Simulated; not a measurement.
## The energy per atom of Ce (fcc)

A reference phase for chemical potentials: Ce (fcc).

Program: an electronic-structure code. Level of theory: plane-wave PAW DFT, PBEsol; relaxation of a reference phase for chemical potentials; PAW set soft_1. Results are calculated unless marked as measured.

In doubt: a part-filled 4f shell, where there is one, can sit in one of many states, so energies may not be the lowest and differences between runs may mislead; derivatives with an open 4f shell can jump between states, which bears on forces and vibrations.

### Step 1. The structure

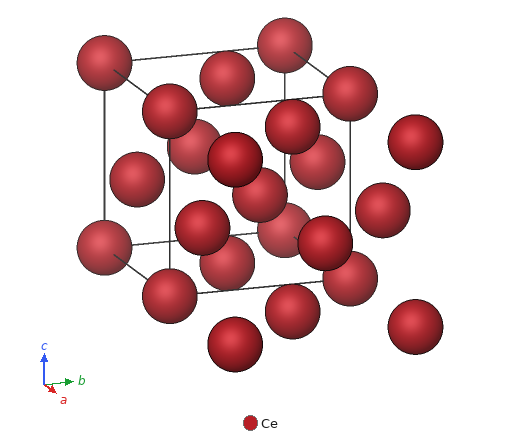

The starting structure, seen slightly off an axis (cerium red). 2×1×1 cells are drawn. This picture shows the conventional cell, with its axes. Some periodic images of atoms are drawn too.

### Step 2. Reference phase

Lattice and positions are set free, within the symmetry that the program keeps.

Input file Ce.pbesol/input.yaml:

```yaml
crystal:
  lattice:
    - [0.0, 2.5806, 2.5806]
    - [2.5806, 0.0, 2.5806]
    - [2.5806, 2.5806, 0.0]
  atoms:
    - { symbol: Ce, position: [0.0, 0.0, 0.0], spin: 1.0 }
magnetization:
  spin_polarized: true
basis:
  ecutwfc: 420
  xc_grid: 2
hamiltonian:
  xc: pbesol
  pseudopotentials: { kind: paw, paw: { folder: soft_1 }, xc_functional: pbe }
kpoints:
  mp_grid: { grid: [13, 13, 13] }
scf:
  occupations: { method: fermi_dirac, width: 0.05 }
  max_iter: 150
output:
  forces: true
  stress: true
relax:
  f_tol: 0.01
  max_steps: 60
  cell: {}
checkpoint:
  write: "../Ce.pbesol.run"
  compress: false
  write_wavefunctions: false
  write_every: 100000
```

On the command line:

```console
$ dft run input.yaml --threads 4 --pin off --max-ram 13189MiB --backend cpu --events-out ev --progress --plain --runs-dir out
```

Numbers of over 12 decimals in the logs are rounded to 6 here.

Log:

```text
[... repeated set-up lines and file paths are left out, and long positions are rounded to six places ...]
band count auto-derived: 16 (N_el = 12.0; filled up to band 6; 11 by the electrons, moments and atoms)
Engine: dft, aarch64-unknown-linux-gnu
Pseudopotentials: kind: paw
Pseudopotential: Ce, paw, valence charge 12, recommended cutoff 420 eV (normal), soft_1/Ce.paw
Functional definition: PBEsol
  exchange = pbesol_x
  correlation = pbesol_c
Crystal: 1 atoms, lattice volume = 34.371 Å³
Basis set: ecut = 420 eV, 645 PW (Γ), exchange–correlation on 50×50×50 points (8 copies of the dense FFT grid, shifted against one another)
Bands: 16, of which v1, the nominal top of the filled ones, is band 6 counted from 1 (5 counted from 0)
Symmetry: 48 space group operations
Space group: Fm-3m (ITA 225), of the structure as read, at distance tolerance 3.3e-5 Å
Magnetic group: BNS 225.116 (UNI 1618), of the structure as read, at distance tolerance 3.3e-5 Å
k-points: 84 of 2197
Non-local potential: Ce, projectors of the file, l = 0: 3, l = 1: 2, l = 2: 2, l = 3: 3
PAW form: soft (Blöchl's): semilocal exchange-correlation on the pseudo side does not see the compensation charge
PAW frozen core: Ce, regenerated for the run's functional, and the local potential with it (the file was generated under x = pbe(κ = 0.804, μ = 0.219515), c = pbe(β = 0.066725))
PAW one-centre angular grid: Ce, 590 points (default); XC on 64 Gauss nodes
Initial density: superposition of atomic densities (chi_scale 0.1, normalization cell)
Starting moments: Σ|m| = 1 μB on 1 of 1 site
Initial wavefunctions: pseudopotential atomic-orbital guess
Functional: x = pbesol(κ = 0.804, μ = 0.123457), c = pbesol(β = 0.046)
iter 1 solved again at ethr=2.27e-3 eV; its pass at ethr=3.10e-3 eV (dr2=2.73e-1 eV) is discarded
SCF iter   1: F=—  HF=-6484.807369 eV  |F-HF|=—  |Δ(HF+E_count)|=         —  Δρ=4.74e-2 (↑4.74e-2 ↓2.45e-2)  dr2=2.71e-1  dr2_m=3.95e-1  M=0.503 μB ∫|m|=0.503 μB  β_m=0.30  ethr=2.27e-3  ⟨swp⟩=1.0  Hψ=16187  notcnv=0
Mixer restart at iter 1: flushing history
preconditioner: auto → none  [metal: Δε(μ)=0.012 eV  Ē_g=12.054 eV  σ=0.050 eV  W_gap=0.06  n_scr=8 (ndim 8)  ℏωp=20.0 eV  f_vac=0.000  D(μ)=4.37/eV (n_scr^D=58)  sad-step TF]
SCF iter   2: F=—  HF=-6484.738112 eV  |F-HF|=—  |Δ(HF+E_count)|=   6.93e-2  Δρ=3.08e-2 (↑3.08e-2 ↓1.64e-2)  dr2=1.14e-1  dr2_m=1.70e-1  M=0.530 μB ∫|m|=0.530 μB  β_m=0.58  ethr=2.26e-3  ⟨swp⟩=2.2  Hψ=4044  notcnv=0
SCF iter   3: F=—  HF=-6484.680975 eV  |F-HF|=—  |Δ(HF+E_count)|=   5.71e-2  Δρ=1.29e-3 (↑1.29e-3 ↓8.00e-4)  dr2=7.69e-4  dr2_m=5.16e-5  M=0.591 μB ∫|m|=0.591 μB  β_m=0.78  ethr=9.48e-4  ⟨swp⟩=3.3  Hψ=5975  notcnv=0
SCF iter   4: F=—  HF=-6484.689917 eV  |F-HF|=—  |Δ(HF+E_count)|=   8.94e-3  Δρ=2.64e-3 (↑2.64e-3 ↓9.21e-4)  dr2=1.07e-3  dr2_m=9.53e-4  M=0.632 μB ∫|m|=0.632 μB  β_m=0.78  ethr=6.41e-6  ⟨swp⟩=2.6  Hψ=6085  notcnv=0
SCF iter   5: F=—  HF=-6484.694122 eV  |F-HF|=—  |Δ(HF+E_count)|=   4.21e-3  Δρ=1.93e-3 (↑1.93e-3 ↓8.96e-4)  dr2=3.90e-4  dr2_m=6.08e-4  M=0.669 μB ∫|m|=0.669 μB  β_m=0.89  ethr=6.41e-6  ⟨swp⟩=2.0  Hψ=5326  notcnv=0
SCF iter   6: F=—  HF=-6484.696134 eV  |F-HF|=—  |Δ(HF+E_count)|=   2.01e-3  Δρ=1.09e-3 (↑1.09e-3 ↓6.15e-4)  dr2=1.18e-4  dr2_m=2.25e-4  M=0.725 μB ∫|m|=0.725 μB  β_m=0.95  ethr=3.25e-6  ⟨swp⟩=2.0  Hψ=5313  notcnv=0
SCF iter   7: F=—  HF=-6484.696205 eV  |F-HF|=—  |Δ(HF+E_count)|=   7.09e-5  Δρ=2.18e-4 (↑2.18e-4 ↓6.49e-5)  dr2=2.57e-5  dr2_m=2.67e-6  M=0.758 μB ∫|m|=0.758 μB  β_m=0.97  ethr=9.84e-7  ⟨swp⟩=2.0  Hψ=5136  notcnv=0
SCF iter   8: F=—  HF=-6484.696258 eV  |F-HF|=—  |Δ(HF+E_count)|=   5.30e-5  Δρ=9.42e-5 (↑9.42e-5 ↓5.62e-5)  dr2=1.13e-6  dr2_m=1.70e-6  M=0.762 μB ∫|m|=0.762 μB  β_m=0.94  ethr=2.14e-7  ⟨swp⟩=2.0  Hψ=4648  notcnv=0
SCF iter   9: F=—  HF=-6484.696258 eV  |F-HF|=—  |Δ(HF+E_count)|=   4.40e-7  Δρ=2.20e-5 (↑1.90e-5 ↓2.20e-5)  dr2=7.13e-9  dr2_m=1.28e-7  M=0.764 μB ∫|m|=0.764 μB  β_m=0.97  ethr=9.45e-9  ⟨swp⟩=2.4  Hψ=3620  notcnv=0
SCF iter  10: F=—  HF=-6484.696259 eV  |F-HF|=—  |Δ(HF+E_count)|=   3.43e-7  Δρ=4.54e-6 (↑4.54e-6 ↓4.27e-6)  dr2=3.13e-10  dr2_m=6.02e-9  M=0.765 μB ∫|m|=0.765 μB  β_m=0.98  ethr=5.94e-11  ⟨swp⟩=2.3  Hψ=4290  notcnv=0
iter 11 did not close the SCF: its close was put off for a magnetic moment that had not settled (scf_convergence_deferred on its scf_iter line)
SCF iter  11: F=-6484.696259 eV  HF=-6484.696259 eV  |F-HF|=6.58e-8  |Δ(HF+E_count)|=   8.32e-9  Δρ=1.48e-5 (↑1.48e-5 ↓2.26e-6)  dr2=6.95e-8  dr2_m=1.90e-8  M=0.765 μB ∫|m|=0.765 μB  β_m=0.86  ethr=2.61e-12  ⟨swp⟩=1.0  Hψ=7169  notcnv=0
iter 12 did not close the SCF: its close was put off for a magnetic moment that had not settled (scf_convergence_deferred on its scf_iter line)
SCF iter  12: F=-6484.696259 eV  HF=-6484.696259 eV  |F-HF|=1.26e-8  |Δ(HF+E_count)|=   4.14e-9  Δρ=6.55e-6 (↑6.55e-6 ↓1.04e-6)  dr2=1.33e-8  dr2_m=3.85e-9  M=0.765 μB ∫|m|=0.765 μB  β_m=0.84  ethr=2.61e-12  ⟨swp⟩=1.0  Hψ=7577  notcnv=0
SCF iter  13: F=-6484.696259 eV  HF=-6484.696259 eV  |F-HF|=6.01e-10  |Δ(HF+E_count)|=  8.64e-10  Δρ=9.45e-7 (↑9.45e-7 ↓3.93e-7)  dr2=6.11e-10  dr2_m=2.44e-11  M=0.764 μB ∫|m|=0.764 μB  ethr=2.61e-12  ⟨swp⟩=1.0  Hψ=7577  notcnv=0
SCF 1 converged in 13 iterations: F = -6484.696259 eV  dr2 = 6.11e-10
  greatest PAW one-centre occupation: 0.980 electrons in one spin orbital (limit 2), on the Ce atom at site 0 (counted from 0), in its partial waves of l = 0
relax step   1: F+E_penalty+E_count = -6484.69625860 eV  Δ(F+E_penalty+E_count) = +0.000e0 eV  max|allowed force component| = 0.000e0 eV/Å  Δτ_max = 0.0000 Å  P = -7.597 GPa  Ω = 34.371 Å³  (13 SCF iters, dr2 threshold 1.00e-7 eV, accepted)
[... the SCF cycles and remarks between the steps are left out from here to the last step ...]
relax step   2: F+E_penalty+E_count = -6484.91882468 eV  Δ(F+E_penalty+E_count) = -2.226e-1 eV  max|allowed force component| = 0.000e0 eV/Å  Δτ_max = 0.0000 Å  P = -6.567 GPa  Ω = 29.585 Å³  energy of the carried Pulay correction = +7.906e-5 eV  (11 SCF iters, dr2 threshold 1.00e-7 eV, accepted)
relax step   3: F+E_penalty+E_count = -6485.04814477 eV  Δ(F+E_penalty+E_count) = -1.293e-1 eV  max|allowed force component| = 0.000e0 eV/Å  Δτ_max = 0.0000 Å  P = -2.350 GPa  Ω = 25.266 Å³  energy of the carried Pulay correction = +1.614e-4 eV  (10 SCF iters, dr2 threshold 1.00e-7 eV, accepted)
relax step   4: F+E_penalty+E_count = -6485.05541545 eV  Δ(F+E_penalty+E_count) = -7.271e-3 eV  max|allowed force component| = 0.000e0 eV/Å  Δτ_max = 0.0000 Å  P = +1.441 GPa  Ω = 23.370 Å³  energy of the carried Pulay correction = +2.014e-4 eV  (9 SCF iters, dr2 threshold 1.00e-7 eV, accepted)
relax step   5: F+E_penalty+E_count = -6485.05809092 eV  Δ(F+E_penalty+E_count) = -2.675e-3 eV  max|allowed force component| = 0.000e0 eV/Å  Δτ_max = 0.0000 Å  P = -0.008 GPa  Ω = 23.988 Å³  energy of the carried Pulay correction = +1.880e-4 eV  (9 SCF iters, dr2 threshold 1.00e-7 eV, accepted)
Basis set: ecut = 420 eV, 459 PW (Γ), exchange–correlation on 48×48×48 points (8 copies of the dense FFT grid, shifted against one another)
Initial wavefunctions: pseudopotential atomic-orbital guess (no wavefunctions were taken with the density)
iter 1 solved again at ethr=3.19e-8 eV; its pass at ethr=3.10e-3 eV (dr2=3.83e-6 eV) is discarded
SCF iter   1: F=—  HF=-6485.057840 eV  |F-HF|=—  |Δ(HF+E_count)|=         —  Δρ=5.08e-5 (↑5.07e-5 ↓5.08e-5)  dr2=1.06e-6  dr2_m=4.45e-13  M=0.000 μB ∫|m|=0.000 μB  β_m=0.65  ethr=3.19e-8  ⟨swp⟩=3.1  Hψ=20724  notcnv=0
SCF iter   2: F=—  HF=-6485.057839 eV  |F-HF|=—  |Δ(HF+E_count)|=   8.35e-7  Δρ=1.46e-5 (↑1.46e-5 ↓1.45e-5)  dr2=5.81e-8  dr2_m=1.27e-13  M=0.000 μB ∫|m|=0.000 μB  β_m=0.51  ethr=8.84e-9  ⟨swp⟩=2.6  Hψ=3770  notcnv=0
SCF iter   3: F=—  HF=-6485.057839 eV  |F-HF|=—  |Δ(HF+E_count)|=   9.17e-8  Δρ=6.36e-6 (↑6.36e-6 ↓6.36e-6)  dr2=5.60e-9  dr2_m=6.70e-14  M=0.000 μB ∫|m|=0.000 μB  β_m=0.63  ethr=4.84e-10  ⟨swp⟩=2.0  Hψ=3890  notcnv=0
SCF iter   4: F=—  HF=-6485.057839 eV  |F-HF|=—  |Δ(HF+E_count)|=   7.90e-8  Δρ=2.61e-6 (↑2.60e-6 ↓2.61e-6)  dr2=4.83e-9  dr2_m=2.49e-14  M=0.000 μB ∫|m|=0.000 μB  β_m=0.81  ethr=4.66e-11  ⟨swp⟩=2.0  Hψ=3912  notcnv=0
SCF iter   5: F=—  HF=-6485.057839 eV  |F-HF|=—  |Δ(HF+E_count)|=   6.37e-8  Δρ=8.98e-7 (↑8.98e-7 ↓8.97e-7)  dr2=5.95e-10  dr2_m=1.98e-16  M=-0.000 μB ∫|m|=0.000 μB  β_m=0.91  ethr=4.03e-11  ⟨swp⟩=2.0  Hψ=3912  notcnv=0
SCF iter   6: F=—  HF=-6485.057839 eV  |F-HF|=—  |Δ(HF+E_count)|=   3.66e-9  Δρ=6.50e-8 (↑6.50e-8 ↓6.33e-8)  dr2=2.80e-12  dr2_m=5.19e-16  M=-0.000 μB ∫|m|=0.000 μB  β_m=0.89  ethr=4.96e-12  ⟨swp⟩=2.0  Hψ=3914  notcnv=0
SCF iter   7: F=-6485.057839 eV  HF=-6485.057839 eV  |F-HF|=4.55e-12  |Δ(HF+E_count)|=  2.00e-11  Δρ=4.02e-8 (↑3.94e-8 ↓4.02e-8)  dr2=1.40e-12  dr2_m=1.07e-16  M=-0.000 μB ∫|m|=0.000 μB  ethr=1.00e-12  ⟨swp⟩=4.2  Hψ=9388  notcnv=0
the starting moments were not kept: the SCF closed with an absolute magnetisation of 2.1e-8 μB, where they sum to 1 μB in size (1 site). That is at most 0.1 of that sum. [...]
SCF 6 converged in 7 iterations: F = -6485.057839 eV  dr2 = 1.40e-12
relax step   6: F+E_penalty+E_count = -6485.05783941 eV  Δ(F+E_penalty+E_count) = +2.515e-4 eV  max|allowed force component| = 0.000e0 eV/Å  Δτ_max = 0.0000 Å  P = -0.005 GPa  Ω = 23.988 Å³  stress off target by 5.02e-3 GPa  SCF on the basis re-selected at this cell (its energy is not comparable with the rows above)  (7 SCF iters)
basis re-selected at this cell: Δ(F+E_penalty+E_count) = +2.515e-4 eV, ΔP = +0.003 GPa vs the last step (what re-selecting the basis moved, of the pressure what is left beyond the Pulay correction that the steps carried, after the strain that the cell walked [...]
SCF converged after 7 iterations
Magnetization: -0.0000 μB (6.0000 up, 6.0000 down)
Absolute magnetization: 0.0000 μB (∫|ρ↑−ρ↓|, with the PAW one-centre terms)
Spin contamination: 0.0000 ħ² per cell (⟨S²⟩ above its minimum at these occupations)
Per-site moments (μB) at R_I (Å): [(-1.6528989639482008e-8, 1.335350)]
Free energy (F): -6485.057839 eV
Harris-Foulkes:  -6485.057839 eV  (|F-HF|=4.55e-12)
Internal energy: -6485.038943 eV  (E = F + TS)
E sigma→0 (E₀):  -6485.048391 eV
Entropy (-TS):   -0.018896 eV (-18.896 meV/atom)
Fermi energy:    17.538287 eV
--- Per-component energies (eV) ---
  E_band       = 34.556412
  E_kinetic    = 238.845951
  E_local      = -269.487558  (includes V_loc(G=0)·N_el)
  E_nonlocal   = 112.648694
  E_hartree    = 107.107282
  E_xc         = -145.828530
  E_vxc        = -172.000187  (∫ρ·V_xc dr)
  E_paw        = -5490.246578  (= ΣΔE_a)
  E_vpaw       = -89.665077  (= ΣTr[D̂ρ^β])
  E_aug_tail   = -0.000000  (compensation charges beyond the density's cutoff)
  E_ewald      = -1038.304055
  E_core_change = 0.225850  (= ΣΔE_core)
  E_smearing   = -0.018896  (= −TS)
  E_closure    = -0.000000  (closes the sum)
  Σ components = -6485.057839   (vs F -6485.057839, Δ=0.00e0)
--- Forces (eV/Å), atoms counted from 1 ---
  atom   1  Ce    -0.00000000     0.00000000    -0.00000000
  max |Σ_I F_I| component: 4.81e-33 eV/Å
--- Stress (GPa, compression-positive) ---
       -0.005022      -0.000000      -0.000000
       -0.000000      -0.005022      -0.000000
       -0.000000      -0.000000      -0.005022
  P = ⅓ Tr σ = -0.0050 GPa (-0.050 kbar)
--- Relaxed structure (5 steps of the walk, 5 accepted, 1 SCFs on fresh bases) ---
  F+E_penalty+E_count = -6485.05783941 eV   max|allowed force component| = 0.000e0 eV/Å   (the final SCF, on the basis selected at the relaxed cell)
  cell:  # Å, volume = 23.9882 Å³
    - [0, 2.289054, 2.289054]
    - [2.289054, 0, 2.289054]
    - [2.289054, 2.289054, 0]
  atoms:
    - { symbol: Ce, position: [0.0, 0.0, 0.0] }
```

Elapsed: 9.4 s, on 4 threads of Arm Neoverse V2, shared host; peak memory 0.36 GiB; 32 s of CPU time.

Relaxation path:

| step | energy less that of the first step (eV) | largest force component (eV/Å) | pressure (GPa) | volume (Å³) |
| --- | --- | --- | --- | --- |
| 1 | 0.0000 | 0.0000 | -7.60 | 34.37 |
| 2 | -0.2226 | 0.0000 | -6.57 | 29.59 |
| 3 | -0.3519 | 0.0000 | -2.35 | 25.27 |
| 4 | -0.3592 | 0.0000 | 1.44 | 23.37 |
| 5 | -0.3618 | 0.0000 | -0.01 | 23.99 |
| 6* | -0.3616 | 0.0000 | -0.01 | 23.99 |

Relaxation steps marked * repeat the geometry before them on a plane-wave basis chosen anew for their cell, so energy and pressure can jump there.

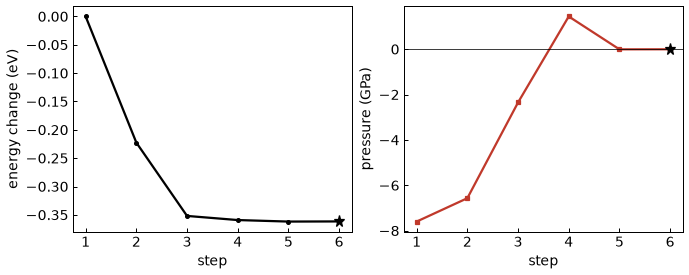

Energy and pressure along the relaxation. Stars mark steps on a basis chosen anew.

| conventional cell, symmetrised | before | after | change |
| --- | --- | --- | --- |
| a (Å) | 5.161 | 4.578 | -11.3 % |
| b (Å) | 5.161 | 4.578 | -11.3 % |
| c (Å) | 5.161 | 4.578 | -11.3 % |
| volume (Å³/atom) | 34.37 | 23.99 | -30.2 % |

The relaxed structure:

```cif
data_structure
_symmetry_space_group_name_H-M 'P 1'
_symmetry_Int_Tables_number 1
_cell_length_a 3.2372
_cell_length_b 3.2372
_cell_length_c 3.2372
_cell_angle_alpha 60.000
_cell_angle_beta 60.000
_cell_angle_gamma 60.000
_cell_volume 23.99
loop_
_atom_site_label
_atom_site_type_symbol
_atom_site_fract_x
_atom_site_fract_y
_atom_site_fract_z
_atom_site_occupancy
Ce1 Ce 0.00000 0.00000 0.00000 1
```

Numbers from this step:

```yaml
spin_contamination: -1.07e-14
energy_per_atom_on_the_program_s_zero: -6485.0484 eV
```

The relaxation ends with a pressure of -0.01 GPa. No moment survives the cycle: this start ends non-magnetic.

### Step 3. What came out

```json
{
  "volume per atom, start and end": "34.37 and 23.99 Å³",
  "cell vectors at the end, lengths": "3.237, 3.237, 3.237 Å",
  "total moment per atom": "0.00 μB"
}
```

In words: The cell shrank by 30.2 % in volume. The energy per atom is on the program's own zero and has a meaning only in differences between runs alike. One magnetic start was tried, so a lower magnetic order may exist. Open 4f shells are treated poorly by a semilocal functional without U. More than half of the starting moments were lost and the cell shrank by over 8 % with them; a state of higher spin may be the true one.

[Logs are printed without paths, hosts, clocks, repeated set-up lines and the standing remarks that a program may print on its own settings, such as how far it seeks lower states.]

[Elemental Th, Pa, Ac and Ra were run at their measured lattice, without relaxation.]

[Hosts, paths, dates, database ids (printed as entryN), source tags and the programs' standing remarks are cut or masked in the printed files.]
